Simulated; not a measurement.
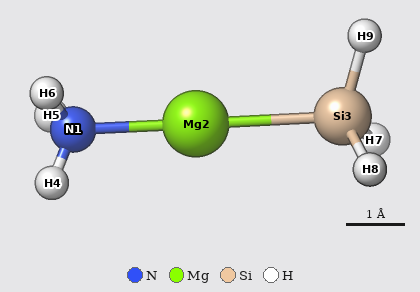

Fig. 1: The structure as given in the input (ball-and-stick view, seen at a tilt; atoms are numbered from 1 in the order of the input). Sticks mark near contacts. Bond lengths as drawn: H–N 1.02 Å, H–Si 1.48 Å, Mg–N 2.13 Å and Mg–Si 2.55 Å.

**Single-point calculation of MgSiNH6 (charge +1)**

MgSiNH6, charge +1, computed with RKS r2SCAN-D4/def2-TZVPP.

The geometry is a minimum found at another level. The geometry comes from this level: PBE0-D4/def2-TZVP.

## The input
```yaml
crystal:
  periodic: [false, false, false]
  atoms:
    - {symbol: N, position_ang: [-1.010852, 1.615484, -1.360521]}
    - {symbol: Mg, position_ang: [-0.090983, 0.139016, -0.123191]}
    - {symbol: Si, position_ang: [1.013371, -1.620205, 1.363832]}
    - {symbol: H, position_ang: [-1.323187, 1.250850, -2.260530]}
    - {symbol: H, position_ang: [-0.393012, 2.395703, -1.584300]}
    - {symbol: H, position_ang: [-1.837698, 2.037669, -0.937878]}
    - {symbol: H, position_ang: [2.451171, -1.696370, 1.002880]}
    - {symbol: H, position_ang: [0.341937, -2.921655, 1.121562]}
    - {symbol: H, position_ang: [0.849253, -1.200503, 2.778156]}
basis:
  gaussian: {orbitals: def2-TZVPP}
total_charge: 1
hamiltonian: {xc: r2scan, dispersion: d4}
```

Hardware: 2 threads of Arm Neoverse V2, 23 GiB of memory available, shared host.

Launch command:
```bash
dft run in.yaml --threads 2 --pin off --events-out ev --progress --plain --max-ram 4352MiB
```

## What the program printed
```
Functional definition: r2SCAN
  name "r2SCAN"
  cite "Furness, Kaplan, Ning, Perdew & Sun, J. Phys. Chem. Lett. 11, 8208 (2020) doi:10.1021/acs.jpclett.0c02405"
  cite "Furness, Kaplan, Ning, Perdew & Sun, J. Phys. Chem. Lett. 11, 9248 (2020) doi:10.1021/acs.jpclett.0c03077"
  parent r2scan
  parameter k0 = 0.174
  parameter k1 = 0.065
  parameter a1 = 4.9479
  exchange = r2scan_x(k0 = k0, k1 = k1, a1 = a1)
  correlation = r2scan_c
1085 factors; their error is unknown
mean field evaluation 1: about -14888.2259 eV, gradient 8.5e1 eV
mean field evaluation 2: about -14874.5897 eV, gradient 1.1e2 eV
mean field evaluation 4: about -14902.5340 eV, gradient 7.8e0 eV
mean field evaluation 8: about -14902.7643 eV, gradient 2.0e-2 eV
mean field evaluation 16: about -14902.7377 eV, gradient 5.1e-5 eV
mean field -14902.73768756 eV, -547.6655085793 hartree, gradient 5.1e-5 eV, S^2 0.000000; 0 other end points of the search recorded, 0 dependent functions left out
reference -14902.73770447 eV, -547.6655092008 hartree; 19, 19 occupied and 170, 170 virtual orbitals, 1085 factors
Total energy: -14902.76058144 eV, -547.6663499141 hartree
```

## Summary

| quantity | value |
| --- | --- |
| outcome | converged |
| total energy | −14902.7606 eV |
| mean-field energy | −14902.7377 eV |
| dispersion energy | −0.0229 eV |
| SCF solution under orbital rotations | stable |
| wall time | 3.2 s (CPU time 6 s) |
| peak memory | 0.21 GiB |
